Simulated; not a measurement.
## Cost against accuracy in the optics of PbI2

Aim: to see which settings the spectrum of PbI2 depends on, and what each costs.

Method: DFT, PBE, plane-wave PAW, default files, scalar-relativistic, independent-particle optical response without local fields.

## 1. Set-up

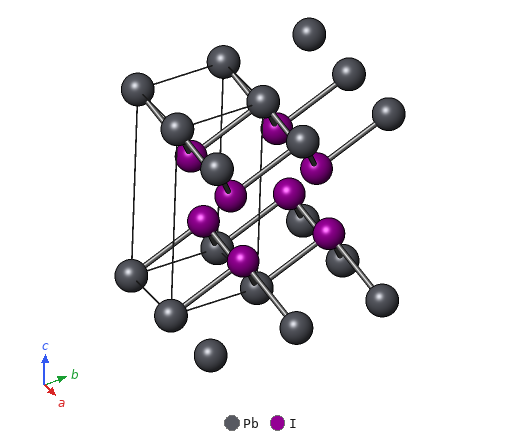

Start, viewed slightly off an axis; lead dark grey, iodine purple. 2×2×1 cells are drawn. Bonds to atoms that aren't drawn are left out. Some periodic images of atoms are drawn too.

## 2. Spectrum

The spectrum is a sum over vertical transitions between filled and empty bands at the fixed density, so many empty bands are needed.

The input, input.yaml:

```yaml
crystal:
  lattice:
    - [4.555, 0.0, 0.0]
    - [-2.2775, 3.9447457142, 0.0]
    - [0.0, 0.0, 6.977]
  atoms:
    - { symbol: Pb, position: [0.0, 0.0, 0.0] }
    - { symbol: I, position: [0.6666666667, 0.3333333333, 0.735] }
    - { symbol: I, position: [0.3333333333, 0.6666666667, 0.265] }
kpoints:
  mp_grid: { grid: [6, 6, 4] }
scf:
  occupations: { method: fixed }
hamiltonian:
  xc: pbe
  pseudopotentials: { kind: paw }
output:
  optics:
    e_range: [0, 22]
    de: 0.05
    sigma: 0.2
    nscf_kmesh: { grid: [9, 9, 5] }
    bands: { spectra_wanted_up_to: 22 }
```

On the command line:

```
$ dft run input.yaml --threads 4 --pin off --max-ram 8192MiB --backend cpu --events-out ev --progress --plain --runs-dir out
```

Numbers of over 12 decimals in the logs are rounded to 6 here.

The log of the run:

```text
[...]
Crystal: 3 atoms, lattice volume = 125.365 Å³
Basis set: ecut = 420 eV, 2453 PW (Γ)
Bands: 29, of which v1, the nominal top of the filled ones, is band 24 counted from 1 (23 counted from 0)
[...]
Space group: P-3m1 (ITA 164), of the structure as read, at distance tolerance 5.0e-5 Å
k-points: 24 of 144
[...]
preconditioner: auto → Resta (q_TF=auto, 2.325 Å⁻¹)  ε∞=2.7  [insulator: Δε(μ)=2.218 eV  Ē_g=13.445 eV  n_scr=22 (ndim 8)  ℏωp=17.5 eV  f_vac=0.121  ε∞_Penn≈2.7]
[...]
SCF 1 converged in 10 iterations: F = -26934.181350 eV  dr2 = 7.12e-13
[...]
SCF converged after 10 iterations
Free energy (F): -26934.181350 eV
[...]
Fermi energy:    5.162561 eV
[...]
(head of the table of spectra)
# eps_inf(xx yy zz) = 7.329847 7.329847 6.945933
# eps_inf_bands = all
# eps_inf_summed_bands(xx yy zz) = 7.292344 7.292344 6.908512
# eps_inf_completed(xx yy zz) = 7.329847 7.329847 6.945933
# k_sum = mesh_cells
# eps2_relative_error = 0.0011
# eps_inf_relative_error = 0.0037
# f_sum_n_eff(xx yy zz) = 41.406961 41.406961 41.470136 of n_electrons = 48.000000
# f_sum_n_eff_momentum_only(xx yy zz) = 20.505830 20.505830 20.523843
# n_bands = 89
# n_bands_set_by = photon_energy
# valid_up_to_ev = 31.142454
# evaluated_top_ev = 77.700000
# all_electron_strengths = true
# band_completion = completed
# lanczos_steps = 6
# wanted_up_to_ev = 22.000000
# change_inside_cells = 0.0003 (estimated)
```

Wall time 64 s (4 threads of Intel Xeon Platinum 8488C (Sapphire Rapids), shared host); peak memory 1.7 GiB; 4.1 min of CPU time.

This step gave:

| Item | Value |
| --- | --- |
| electronic dielectric constant ε∞, mean over x, y and z (by symmetry where fewer were run) | 7.202 |
| absorption onset, first axis (α over 10⁴ cm⁻¹, or the direct gap if that lies higher) | 2.569 eV |
| main peak of Im epsilon, first axis | 4.137 eV |
| photocurrent from vertical transitions in a film 500 nm thick on a perfect mirror (two passes), AM1.5G, no front reflection, all carriers collected | 6.117 mA/cm² |
| least direct gap on the mesh | 2.286 eV |
| bands summed | 89 |
| spectra valid up to | 31.14 eV |
| program's estimate of the k-sum error in Im epsilon | 0.11 % |
| electrons in the f-sum | 41.41 |

The Im ε has structure finer than the step of the table below, so its rows give means over 2 eV, whole bins alone (the curve runs from 0 to 22 eV). Peaks (eV: height): E ∥ x or y 4.2: 18.5, 7.7: 5.81; E ∥ z 4.3: 20.9, 7.8: 4.87.

Im ε against photon energy; means over each step:

| photon energy (eV) | E ∥ x or y | E ∥ z |
| --- | --- | --- |
| 2 | 0.284 | 0.357 |
| 4 | 13.2 | 12.4 |
| 6 | 2.66 | 2.56 |
| 8 | 3.65 | 3.65 |
| 10 | 2.39 | 2.82 |
| 12 | 1.31 | 1.16 |
| 14 | 0.563 | 0.544 |
| 16 | 0.528 | 0.441 |
| 18 | 0.284 | 0.287 |
| 20 | 0.523 | 0.526 |

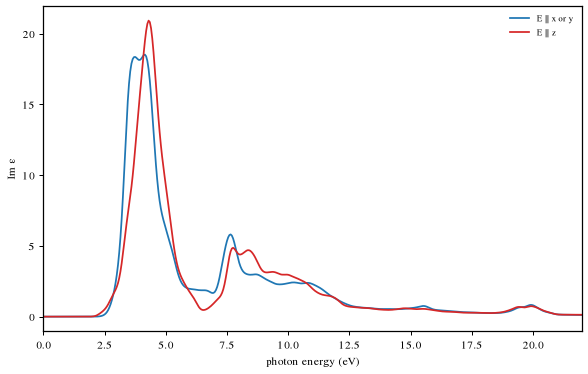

Im ε against photon energy.

## 3. Sum at the mesh points, 8×8×5

How good is the plain sum over mesh points?

input.yaml: that of step 2 with these lines changed.

```diff
@@ -21,3 +21,4 @@
     sigma: 0.2
-    nscf_kmesh: { grid: [9, 9, 5] }
+    nscf_kmesh: { grid: [8, 8, 5] }
+    kdotp_interpolation: "off"
     bands: { spectra_wanted_up_to: 22 }
```

The log of the run:

```text
[...]
Crystal: 3 atoms, lattice volume = 125.365 Å³
Basis set: ecut = 420 eV, 2453 PW (Γ)
Bands: 29, of which v1, the nominal top of the filled ones, is band 24 counted from 1 (23 counted from 0)
[...]
k-points: 24 of 144
[...]
SCF 1 converged in 10 iterations: F = -26934.181350 eV  dr2 = 7.12e-13
[...]
SCF converged after 10 iterations
Free energy (F): -26934.181350 eV
[...]
Fermi energy:    5.162561 eV
[...]
(head of the table of spectra)
# eps_inf(xx yy zz) = 7.336601 7.336601 6.947241
# eps_inf_bands = all
# eps_inf_summed_bands(xx yy zz) = 7.299090 7.299090 6.909811
# eps_inf_completed(xx yy zz) = 7.336601 7.336601 6.947241
# k_sum = mesh_points (output.optics.kdotp_interpolation: off)
# eps_inf_relative_error = 0.0023
# f_sum_n_eff(xx yy zz) = 41.401978 41.401978 41.463651 of n_electrons = 48.000000
# f_sum_n_eff_momentum_only(xx yy zz) = 20.507887 20.507887 20.523291
# n_bands = 89
# n_bands_set_by = photon_energy
# valid_up_to_ev = 31.239348
# evaluated_top_ev = 77.650000
# all_electron_strengths = true
# band_completion = completed
# lanczos_steps = 6
# wanted_up_to_ev = 22.000000
```

The job ended after 13 s (4 threads; peak memory 0.77 GiB).

Read-outs, printed or worked out from the files:

```
electronic dielectric constant ε∞, mean over x, y and z (by symmetry where fewer were run) : 7.207
centre of weight of the strongest loss peak in the window                                  : 15.38 eV
spectra valid up to                                                                        : 31.24 eV
electrons in the f-sum                                                                     : 41.40
```

The sum runs over mesh points 0.20 Å⁻¹ apart with no interpolation, so peaks are partly noise of the mesh and static values carry its error.

The Im ε, E ∥ x or y has structure finer than the step of the table below, so its rows give means over 1 eV, whole bins alone (the curve runs from 0 to 22 eV). Peaks (eV: height): base run 4.2: 18.5, 7.7: 5.81; sum at the mesh points, 8×8×5 4.1: 19.0, 7.6: 5.89.

The runs together, line E ∥ x or y. Im ε, E ∥ x or y against photon energy; means over each step:

| photon energy (eV) | base run | sum at the mesh points, 8×8×5 |
| --- | --- | --- |
| 1 | 0 | 0 |
| 2 | 0.0165 | 0.0101 |
| 3 | 5.05 | 5.46 |
| 4 | 17.6 | 17.3 |
| 5 | 6.71 | 6.67 |
| 6 | 2.09 | 2.01 |
| 7 | 2.56 | 2.65 |
| 8 | 4.17 | 4.09 |
| 9 | 2.72 | 2.80 |
| 10 | 2.35 | 2.33 |
| 11 | 2.21 | 2.22 |
| 12 | 1.23 | 1.22 |
| 13 | 0.660 | 0.669 |
| 14 | 0.541 | 0.533 |
| 15 | 0.613 | 0.612 |
| 16 | 0.538 | 0.547 |
| 17 | 0.340 | 0.331 |
| 18 | 0.264 | 0.276 |
| 19 | 0.411 | 0.410 |
| 20 | 0.658 | 0.650 |
| 21 | 0.192 | 0.202 |

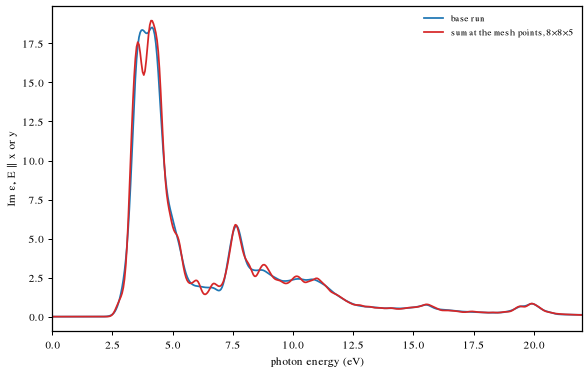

Im ε, E ∥ x or y, plotted against photon energy.

ε∞ hardly moves (7.202 to 7.207) and the least direct gap stays at 2.29 eV, in 21 % of the base run's time.

## 4. Norm-conserving files

Norm-conserving potentials need a higher cutoff and treat the core region otherwise than PAW, so they check the potentials.

This step: DFT, PBE, plane waves, norm-conserving files, scalar-relativistic, independent-particle optical response without local fields.

input.yaml, the sections that differ from step 3:

```yaml
hamiltonian:
  xc: pbe
  pseudopotentials: { kind: nc }
output:
  optics:
    e_range: [0, 22]
    de: 0.05
    sigma: 0.2
    nscf_kmesh: { grid: [9, 9, 5] }
    bands: { spectra_wanted_up_to: 22 }
# crystal, kpoints, scf: as in step 3
```

The log of the run:

```text
[...]
Crystal: 3 atoms, lattice volume = 125.365 Å³
Basis set: ecut = 952.398519 eV, 8339 PW (Γ)
Bands: 18, of which v1, the nominal top of the filled ones, is band 14 counted from 1 (13 counted from 0)
[...]
k-points: 24 of 144
[...]
SCF 1 converged in 8 iterations: F = -2960.475301 eV  dr2 = 4.87e-9
[...]
SCF converged after 8 iterations
Free energy (F): -2960.475301 eV
[...]
Fermi energy:    3.973621 eV
[...]
(head of the table of spectra)
# eps_inf(xx yy zz) = 7.327068 7.327068 6.938580
# eps_inf_bands = all
# eps_inf_summed_bands(xx yy zz) = 7.294537 7.294537 6.905565
# eps_inf_completed(xx yy zz) = 7.327068 7.327068 6.938580
# k_sum = mesh_cells
# eps2_relative_error = 0.0015
# eps_inf_relative_error = 0.0037
# f_sum_n_eff(xx yy zz) = 27.599457 27.599457 27.548906 of n_electrons = 28.000000
# f_sum_n_eff_momentum_only(xx yy zz) = 23.482092 23.482092 23.457584
# n_bands = 71
# n_bands_set_by = photon_energy
# valid_up_to_ev = 28.148572
# evaluated_top_ev = 47.550000
# band_completion = completed
# lanczos_steps = 13
# wanted_up_to_ev = 22.000000
# change_inside_cells = 0.0003 (estimated)
```

Run time: 85 s. Hardware: 4 threads; peak memory 1.8 GiB.

Numbers from this step:

- electronic dielectric constant ε∞, mean over x, y and z (by symmetry where fewer were run): 7.198
- absorption onset, first axis (α over 10⁴ cm⁻¹, or the direct gap if that lies higher): 2.572 eV
- main peak of Im epsilon, first axis: 4.145 eV
- photocurrent from vertical transitions in a film 500 nm thick on a perfect mirror (two passes), AM1.5G, no front reflection, all carriers collected: 6.087 mA/cm²
- least direct gap on the mesh: 2.288 eV
- bands summed: 71
- spectra valid up to: 28.15 eV
- program's estimate of the k-sum error in Im epsilon: 0.15 %
- electrons in the f-sum: 27.60

The Im ε, E ∥ x or y has structure finer than the step of the table below, so its rows give means over 2 eV, whole bins alone (the curve runs from 0 to 22 eV). Peaks (eV: height): base run 4.2: 18.5, 7.7: 5.81; norm-conserving files 4.2: 18.6, 7.7: 5.89.

The runs together, line E ∥ x or y. The Im ε, E ∥ x or y by photon energy; means over each step:

| photon energy (eV) | base run | norm-conserving files |
| --- | --- | --- |
| 2 | 0.284 | 0.281 |
| 4 | 13.2 | 13.3 |
| 6 | 2.66 | 2.70 |
| 8 | 3.65 | 3.70 |
| 10 | 2.39 | 2.44 |
| 12 | 1.31 | 1.35 |
| 14 | 0.563 | 0.589 |
| 16 | 0.528 | 0.555 |
| 18 | 0.284 | 0.299 |
| 20 | 0.523 | 0.544 |

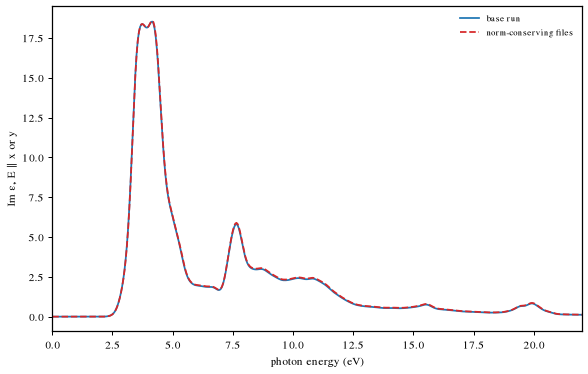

Im ε, E ∥ x or y against photon energy.

ε∞ stays at 7.20, the least direct gap stays at 2.29 eV, the onset stays at 2.57 eV and the main peak goes from 4.14 to 4.15 eV, at 1.3 times the base run's time.

## 5. All-electron LAPW

An all-electron basis checks the pseudopotential approximation; it sums at mesh points, without interpolation.

This step: DFT, PBE, all-electron LAPW, scalar-relativistic, independent-particle optical response without local fields.

input.yaml: that of step 4 with these lines changed.

```diff
@@ -15,3 +15,3 @@
   xc: pbe
-  pseudopotentials: { kind: nc }
+  pseudopotentials: { kind: all_electron, lapw: {} }
 output:
```

The log of the run:

```text
[...]
Crystal: 3 atoms, lattice volume = 125.365 Å³
Basis set: ecut = 208.723065 eV, 881 PW (Γ), exchange–correlation at level 2
Bands: 52, of which v1, the nominal top of the filled ones, is band 43 counted from 1 (42 counted from 0)
[...]
k-points: 24 of 144
[...]
SCF 1 converged in 13 iterations: F = -955352.318352 eV  dr2 = 4.29e-12
[...]
SCF converged after 13 iterations
Free energy (F): -955352.318352 eV
[...]
Fermi energy:    7.328374 eV
[...]
(head of the table of spectra)
# eps_inf(xx yy zz) = 7.307401 7.307401 6.920605
# eps_inf_bands = summed_not_served
# eps_inf_summed_bands(xx yy zz) = 7.307401 7.307401 6.920605
# eps_inf_relative_error = 0.0015
# f_sum_n_eff(xx yy zz) = 45.473686 45.473686 45.475862 of n_electrons = 86.000000
# n_bands = 117
# n_bands_set_by = photon_energy
# valid_up_to_ev = 34.270906
# evaluated_top_ev = 211.100000
```

It took 50 s on 4 threads; peak memory 0.91 GiB.

Numbers from this step:

- electronic dielectric constant ε∞, mean over x, y and z (by symmetry where fewer were run): 7.178
- least direct gap on the mesh: 2.285 eV
- bands summed: 117
- spectra valid up to: 34.27 eV
- electrons in the f-sum: 45.47

The sum runs over mesh points 0.18 Å⁻¹ apart with no interpolation, so peaks are partly noise of the mesh and static values carry its error.

The Im ε, E ∥ x or y has structure finer than the step of the table below, so its rows give means over 2 eV, whole bins alone (the curve runs from 0 to 22 eV). Peaks (eV: height): base run 4.2: 18.5, 7.7: 5.81; all-electron LAPW 4.2: 19.6, 7.6: 5.92.

The runs together, line E ∥ x or y. Table of Im ε, E ∥ x or y by photon energy; means over each step:

| photon energy (eV) | base run | all-electron LAPW |
| --- | --- | --- |
| 2 | 0.284 | 0.262 |
| 4 | 13.2 | 13.3 |
| 6 | 2.66 | 2.69 |
| 8 | 3.65 | 3.64 |
| 10 | 2.39 | 2.38 |
| 12 | 1.31 | 1.31 |
| 14 | 0.563 | 0.562 |
| 16 | 0.528 | 0.527 |
| 18 | 0.284 | 0.282 |
| 20 | 0.523 | 0.520 |

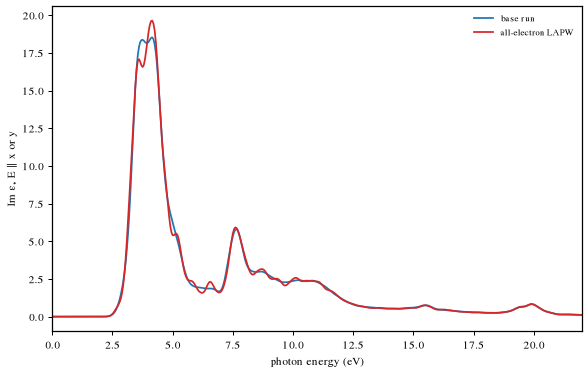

Im ε, E ∥ x or y against photon energy.

ε∞ goes from 7.20 to 7.18 and the least direct gap stays at 2.29 eV, in 78 % of the base run's time. This run lacks the estimate for the higher bands; the summed bands alone gave 7.16 in the other. Part of this change is the error of a sum at mesh points without interpolation, not the method.

## 6. The ladder

Times are for 4 threads of Intel Xeon Platinum 8488C (Sapphire Rapids), shared host. Results by setting:

| no. | run | electronic dielectric constant ε∞, mean over x, y and z (by symmetry where fewer were run) | least direct gap on the mesh (eV) | time | memory (GiB) |
| --- | --- | --- | --- | --- | --- |
| 1 | spectrum | 7.202 | 2.286 | 64 s | 1.7 |
| 2 | sum at the mesh points, 8×8×5 (k not converged) | 7.207 | 2.286 | 13 s | 0.77 |
| 3 | norm-conserving files | 7.198 | 2.288 | 85 s | 1.8 |
| 4 | all-electron LAPW (k not converged) | 7.178 | 2.285 | 50 s | 0.91 |

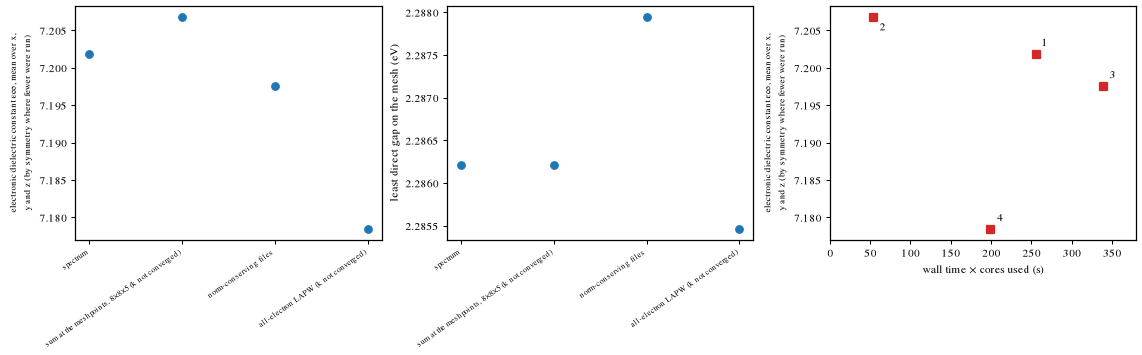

The series as plots; the last panel sets the first result against cost, with the runs numbered as in the table.

## 7. Summary of results

```yaml
electronic_dielectric_constant_eps_infinity_mean_over_x_y_and_z_by_symmetry_where_fewer_were_run_independent_particles: 7.20
absorption_onset_first_axis_alpha_over_1e4_cm_minus1_or_the_direct_gap_if_that_lies_higher: 2.57 eV
main_peak_of_im_epsilon_first_axis: 4.14 eV
photocurrent_from_vertical_transitions_in_a_film_500_nm_thick_on_a_perfect_mirror_two_passes_am1p5g_no_front_reflection_all_carriers_collected: 6.12 mA/cm²
```

**Reading.** ε∞ changes by under 1 % in “all-electron LAPW, against the summed bands alone”, “sum at the mesh points, 8×8×5” and “norm-conserving files”. The absorption coefficient passes 10⁴ cm⁻¹ at 2.57 eV, inside the visible range. Excitons and phonon-assisted transitions are missing, and so are local fields; PBE gaps are as a rule too small, which pulls the onset down and ε∞ up, while the missing spin-orbit coupling works the other way with such heavy atoms. In the base run ε includes the program's bounded estimate of what the bands above those summed add. Spin-orbit coupling is left out although heavy atoms are present.

[Logs are printed without paths, hosts, clocks, repeated set-up lines and the standing remarks that a program may print on its own settings, such as how far it seeks lower states.]

[Hosts, paths, dates, database ids (printed as entryN), source tags and the programs' standing remarks are cut or masked in the printed files.]
